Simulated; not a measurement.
# EuCoGe₃ seen along its three axes

EuCoGe₃ (space group I4mm, No. 107); a = 4.190 Å and c = 9.654 Å. This is the relaxed structure, by PBEsol with D3(BJ) dispersion.

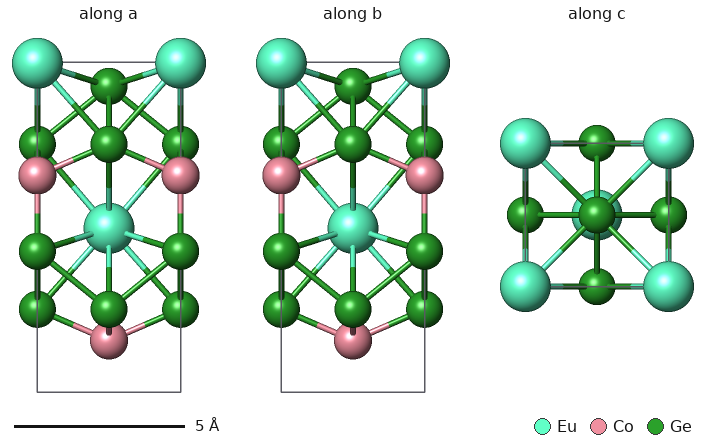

Down c the outline of the cell is a square, 4.19 Å on a side. The other two views show the cell's height c = 9.65 Å.

Atoms that lie behind one another merge in such a view: the 23 balls drawn show at 15 places down a, 15 places down b and 9 places down c.

Cost of the run (cell relaxation, PBEsol+D3(BJ), spin-polarised, EuCoGe3, 5 atoms, k-mesh 8×8×8, cutoff 420 eV): 93 s of wall time on 8 threads of Arm Neoverse V1, shared host.
